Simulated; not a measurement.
# WS₂ and WSe₂: how the bands change down the column

WS₂ and WSe₂ in single layers of one structure, both computed with PBE. They differ in one element alone, S and Se, which stand in one column of the periodic table. Each panel has its zero at its own valence-band top.

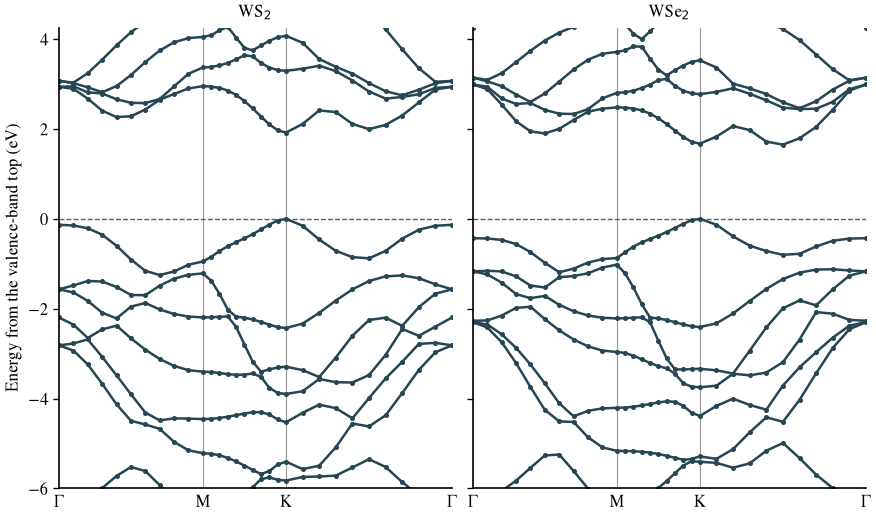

```
compound  a (Å)  gap on the path (eV)      kind  valence top                               conduction bottom
     WS₂   3.16                  1.92    direct            K                                               K
    WSe₂   3.29                  1.65  indirect            K  between K and Γ (about 50 % of the way from K)
```

From WS₂ to WSe₂ the gap falls, from 1.92 to 1.65 eV. WS₂ is direct and WSe₂ is indirect. Spin–orbit coupling is left out, which matters most for the heaviest of them.

Measured cost of the runs behind these results (SCF and bands, PBE, 3 atoms, cutoff 420 eV), on shared hosts:

| formula | k-mesh | hardware | wall time |
| --- | --- | --- | --- |
| WS2 | 9×9×1 | 1 × NVIDIA H100 80GB HBM3 (shared by up to 6 runs) with 2 threads of AMD EPYC 7R13 (Zen 3) | 11 s |
| WSe2 | 6×6×1 | 4 threads of Arm Neoverse V1 | 5.4 s |
